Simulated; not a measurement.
# Collinear magnetic orders of LiVS2, part 2 of 2

Aim: find out whether LiVS2 carries moments, and which collinear order costs least.

Plane-wave spin-polarised DFT; first run at LDA with U = 3.2 eV on V d; each input names its own settings.

So far, largest site moment (μB): step 2 (order 1, typed as ferro +) 1.76; step 3 (run 2 (antiferro q=(0,1/2,1/2) +−)) 1.69.

In doubt: couplings from runs with rigid moments are approximate, which bears on exchange couplings and what follows from them.

## 4. Start 3: antiferro q=(0,1/2,0) +−

Level of this step: LDA with U = 3.2 eV on V d; plane-wave spin-polarised DFT, collinear, default PAW files, self-consistent single point.

The density is converged from the given moments; the state reached depends on that start.

To compare like with like, the orbital state of the lowest run so far is carried over.

The cell is doubled to 8 atoms to hold this order.

This run holds the same structure in another cell (c 7.007 → 6.138 Å, α 61.2 → 90.0°, β 104.0 → 90.0°).

input.yaml

```yaml
crystal:
  lattice:
    - [3.3803, 0.0, 0.0]
    - [-3.3803, 5.8548513448, 0.0]
    - [0.0, 0.0, 6.1381]
  atoms:
    - { symbol: Li, position: [0.0, 0.0, 0.5] }
    - { symbol: Li, position: [0.0, 0.5, 0.5] }
    - { symbol: V, position: [0.0, 0.0, 0.0], spin: 2.0 }
    - { symbol: V, position: [0.0, 0.5, 0.0], spin: -2.0 }
    - { symbol: S, position: [0.3333333333, 0.3333333334, 0.235] }
    - { symbol: S, position: [0.3333333333, 0.8333333333, 0.235] }
    - { symbol: S, position: [0.6666666667, 0.1666666666, 0.765] }
    - { symbol: S, position: [0.6666666667, 0.6666666666, 0.765] }
magnetization:
  spin_polarized: true
kpoints:
  mp_grid: { grid: [10, 5, 6] }
hamiltonian:
  xc: lda
  hubbard:
    occupation_matrices:
      a1_more:
        matrix:
          - [0.206, 0.0, -0.0896, 0.1519, 0.0]
          - [0.0, 0.6089, 0.0, 0.0, -0.2872]
          - [-0.0896, 0.0, 0.5815, -0.2659, 0.0]
          - [0.1519, 0.0, -0.2659, 0.7001, 0.0]
          - [0.0, -0.2872, 0.0, 0.0, 0.7378]
      a1_less:
        matrix:
          - [0.1042, 0.0, -0.0077, -0.0083, 0.0]
          - [0.0, 0.2422, 0.0, 0.0, 0.0904]
          - [-0.0077, 0.0, 0.2175, 0.0844, 0.0]
          - [-0.0083, 0.0, 0.0844, 0.1267, 0.0]
          - [0.0, 0.0904, 0.0, 0.0, 0.1223]
    sites:
      - { site: 2, l: d, u_eff: 3.2, starting_ns: [{ spin: up, occupation_matrix: a1_more }, { spin: down, occupation_matrix: a1_less }] }
      - { site: 3, l: d, u_eff: 3.2, starting_ns: [{ spin: up, occupation_matrix: a1_less }, { spin: down, occupation_matrix: a1_more }] }
scf:
  occupations: { method: fermi_dirac, width: 0.1 }
  lower_state_search: "off"
checkpoint:
  write: ground.run
  compress: false
  write_wavefunctions: false
  write_every: 100000
```

Command:

```console
> dft run input.yaml --threads 2 --pin off --max-ram 5120MiB --backend cpu --events-out ev --progress --plain --runs-dir out
```

Numbers of over 12 decimals in the logs are rounded to 6 here.

Log:

```text
[...]
Crystal: 8 atoms, lattice volume = 121.480 Å³
Basis set: ecut = 420 eV, 2377 PW (Γ)
Bands: 38, of which v1, the nominal top of the filled ones, is band 28 counted from 1 (27 counted from 0)
Symmetry: 4 space group operations
[...]
k-points: 96 of 300
[...]
Starting moments: Σ|m| = 4 μB on 2 of 8 sites
[...]
Free energy (F): -9606.315448 eV
[...]
Internal energy: -9606.303436 eV  (E = F + TS)
E sigma→0 (E₀):  -9606.309442 eV
Entropy (-TS):   -0.012012 eV (-1.502 meV/atom)
Fermi energy:    8.524449 eV
[...]
--- Specified on-site occupations, and those of the state reported ---
  electrons in the specified blocks: 7.2944 specified, 7.2944 found
[...]
Occupation matrices written to <dir>
[key lines of the parts left out:]
SCF converged after 18 iterations
Magnetization: 0.0000 μB (28.0000 up, 28.0000 down)
```

It took 60 s on 2 threads of Arm Neoverse V2, shared host; peak memory 0.85 GiB; 2 min of CPU time.

Site moment by atom:

```csv
atom,site moment (μB)
Li1,0.00
Li2,0.00
V3,1.69
V4,-1.69
S5,0.02
S6,-0.02
S7,-0.02
S8,0.02
```

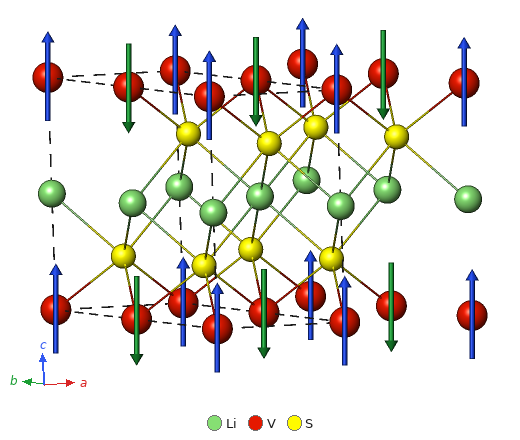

Site moment as arrows, the longest 1.69 μB. Up and down stand for the sign. Arrows give size and sign along the axis of quantisation, drawn up and down the page. The two directions have two colours. Bonds to atoms that aren't drawn are left out. 2×1×1 cells are drawn. Some periodic images of atoms are drawn too.

The run ends antiferromagnetic, with moments up to 1.69 μB, 6.25 meV an atom below the first run in free energy.

## 5. Run 4 (antiferro q=(0,0,1/2) +−)

To compare like with like, the orbital state of the lowest run so far is carried over.

The cell is doubled to 8 atoms to hold this order.

This run holds the same structure in another cell (b 6.761 → 3.380 Å, c 6.138 → 12.276 Å).

input.yaml, the sections that differ from step 4:

```yaml
crystal:
  lattice:
    - [3.3803, 0.0, 0.0]
    - [-1.69015, 2.9274256724, 0.0]
    - [0.0, 0.0, 12.2762]
  atoms:
    - { symbol: Li, position: [0.0, 0.0, 0.25] }
    - { symbol: Li, position: [0.0, 0.0, 0.75] }
    - { symbol: V, position: [0.0, 0.0, 0.0], spin: 2.0 }
    - { symbol: V, position: [0.0, 0.0, 0.5], spin: -2.0 }
    - { symbol: S, position: [0.3333333333, 0.6666666667, 0.1175] }
    - { symbol: S, position: [0.3333333333, 0.6666666667, 0.6175] }
    - { symbol: S, position: [0.6666666667, 0.3333333333, 0.3825] }
    - { symbol: S, position: [0.6666666667, 0.3333333333, 0.8825] }
kpoints:
  mp_grid: { grid: [10, 10, 3] }
# magnetization, hamiltonian, scf, checkpoint: as in step 4
```

Log:

```text
Warning: crystal.symmetry: narrowed to the stabiliser of the occupation matrices — unitary ops 12 → 4, anti-unitary 12 → 4; lowered by the specified shells (site 2, l: d), (site 3, l: d); largest admitted image defect 2.2e-16, smallest excluded 2.3e-1 — at a splitting's scale: the group the occupation matrices' own texture admits
[...]
Crystal: 8 atoms, lattice volume = 121.480 Å³
[...]
Free energy (F): -9606.264020 eV
[...]
Internal energy: -9606.257643 eV  (E = F + TS)
E sigma→0 (E₀):  -9606.260831 eV
Entropy (-TS):   -0.006377 eV (-0.797 meV/atom)
Fermi energy:    8.634352 eV
[...]
--- Specified on-site occupations, and those of the state reported ---
  electrons in the specified blocks: 7.2944 specified, 7.2855 found
[...]
Occupation matrices written to <dir>
[key lines of the parts left out:]
SCF converged after 18 iterations
Magnetization: 0.0000 μB (28.0000 up, 28.0000 down)
```

Wall time 23 s (2 threads); peak memory 0.8 GiB.

The run ends antiferromagnetic, with moments up to 1.76 μB, 0.179 meV an atom above the first run in free energy.

## 6. Run 5 (ferro +)

The same order again, its shells started from the orbital state of the lowest run.

input.yaml

```yaml
crystal:
  lattice:
    - [3.3803, 0.0, 0.0]
    - [-1.69015, 2.9274256724, 0.0]
    - [0.0, 0.0, 6.1381]
  atoms:
    - { symbol: Li, position: [0.0, 0.0, 0.5] }
    - { symbol: V, position: [0.0, 0.0, 0.0], spin: 2.0 }
    - { symbol: S, position: [0.3333333333, 0.6666666667, 0.235] }
    - { symbol: S, position: [0.6666666667, 0.3333333333, 0.765] }
magnetization:
  spin_polarized: true
kpoints:
  mp_grid: { grid: [10, 10, 6] }
hamiltonian:
  xc: lda
  hubbard:
    occupation_matrices:
      a1_more:
        matrix:
          - [0.206, 0.0, -0.0896, 0.1519, 0.0]
          - [0.0, 0.6089, 0.0, 0.0, -0.2872]
          - [-0.0896, 0.0, 0.5815, -0.2659, 0.0]
          - [0.1519, 0.0, -0.2659, 0.7001, 0.0]
          - [0.0, -0.2872, 0.0, 0.0, 0.7378]
      a1_less:
        matrix:
          - [0.1042, 0.0, -0.0077, -0.0083, 0.0]
          - [0.0, 0.2422, 0.0, 0.0, 0.0904]
          - [-0.0077, 0.0, 0.2175, 0.0844, 0.0]
          - [-0.0083, 0.0, 0.0844, 0.1267, 0.0]
          - [0.0, 0.0904, 0.0, 0.0, 0.1223]
    sites:
      - { site: 1, l: d, u_eff: 3.2, starting_ns: [{ spin: up, occupation_matrix: a1_more }, { spin: down, occupation_matrix: a1_less }] }
scf:
  occupations: { method: fermi_dirac, width: 0.1 }
  lower_state_search: "off"
checkpoint:
  write: ground.run
  compress: false
  write_wavefunctions: false
  write_every: 100000
```

Log:

```text
[...]
Crystal: 4 atoms, lattice volume = 60.740 Å³
Basis set: ecut = 420 eV, 1185 PW (Γ)
Bands: 19, of which v1, the nominal top of the filled ones, is band 14 counted from 1 (13 counted from 0)
Symmetry: 4 space group operations
k-points: 172 of 600
[...]
Starting moments: Σ|m| = 2 μB on 1 of 4 sites
[...]
Free energy (F): -4803.132725 eV
[...]
Internal energy: -4803.128500 eV  (E = F + TS)
E sigma→0 (E₀):  -4803.130613 eV
Entropy (-TS):   -0.004225 eV (-1.056 meV/atom)
Fermi energy:    8.594013 eV
[...]
--- Specified on-site occupations, and those of the state reported ---
  electrons in the specified blocks: 3.6472 specified, 3.6433 found
[...]
Occupation matrices written to <dir>
[key lines of the parts left out:]
SCF converged after 18 iterations
Magnetization: 2.0007 μB (15.0003 up, 12.9997 down)
```

It took 20 s on 2 threads; peak memory 0.6 GiB; 37 s of CPU time.

The run ends ferromagnetic, with moments up to 1.76 μB.

It ends on the same state as the earlier run of this order.

## 7. The states side by side

Lowest of the starts tried; no proof of the ground state. Ranking, by row:

```csv
typed order,final state,order kept,energy over the lowest (meV an atom),energy (meV a magnetic atom),largest moment (μB),net moment (μB a cell),atoms
"antiferro q=(0,1/2,1/2) +-",antiferromagnetic,yes,0,0,1.692,0,8
"antiferro q=(0,1/2,0) +-",antiferromagnetic,yes,0.086,0.345,1.693,0,8
ferro +,ferromagnetic,yes,6.336,25.34,1.763,2.001,4
"antiferro q=(0,0,1/2) +-",antiferromagnetic,yes,6.515,26.06,1.758,0,8
```

## 8. Against a Heisenberg model

Couplings from a run on the lowest state (rigid moments), the nearest shells, then any above a tenth of the largest J:

```csv
pair,distance (Å),mean J (meV),range within the shell (meV)
V–V,3.38,-1.78,6.6
V–V,5.85,-0.364,0.13
V–V,6.14,-0.118,0
V–V,6.76,-0.869,0.18
V–V,7.01,0.0649,0.043
V–V,8.48,-0.0255,0.036
V–V,8.94,-0.0205,0.039
V–V,9.13,0.00829,0.023
```

With E = −Σ J e·e over ordered pairs, summed pair by pair out to 11.71 Å, the orders cost (meV a magnetic atom):

```csv
typed order,self-consistent,from the couplings
"antiferro q=(0,1/2,1/2) +-",0.0,0.0
"antiferro q=(0,1/2,0) +-",0.3,0.3
ferro +,25.3,35.1
"antiferro q=(0,0,1/2) +-",26.1,35.9
```

## 9. Outcome

```yaml
lowest_state_found: antiferromagnetic (typed antiferro q=(0,1/2,1/2) +−)
largest_site_moment_in_that_state: 1.69 μB
net_moment_a_cell_in_that_state: 0 μB
next_state: antiferromagnetic, 0.345 meV a magnetic atom higher
```

Of the runs that finished, the antiferromagnetic state from the start «antiferro q=(0,1/2,1/2) +−» lies lowest, with moments up to 1.69 μB, 0.34 meV a magnetic atom below the next, another antiferromagnetic state. The two lowest states lie so close that the mesh, the functional or spin–orbit coupling could swap them. The moments on V change by no more than 5 % between the orders, so they keep their size. The couplings rank the orders as the self-consistent runs do; the largest miss is 9.87 meV, on an order at 26.1 meV. These are free energies at a smearing of 0.1 eV; extrapolated to zero width the step to the next state is 0.544 meV a magnetic atom.

**Limits.** The k meshes of the cells are not all equivalent, which blurs small differences. Only 4 distinct end states were reached, which is no proof of the ground state: further patterns and wavevectors are not in the ranking. The cell is a database entry; whether it is the phase that this substance takes at low temperature was not checked, so the results belong to this structure alone. The program's own search for lower states was off in the run that this rests on.

[Logs and program files are shortened in this print: banners, set-up blocks, solver, clock and traceback lines can be left out without a mark of their own.]

[Logs are printed without paths, hosts, clocks, repeated set-up lines and the standing remarks that a program may print on its own settings, such as how far it seeks lower states.]

[Hosts, paths, dates, database ids (printed as entryN), source tags and the programs' standing remarks are cut or masked in the printed files.]

[Where a cell is said to come from a database of computed structures, the database is the Materials Project.]
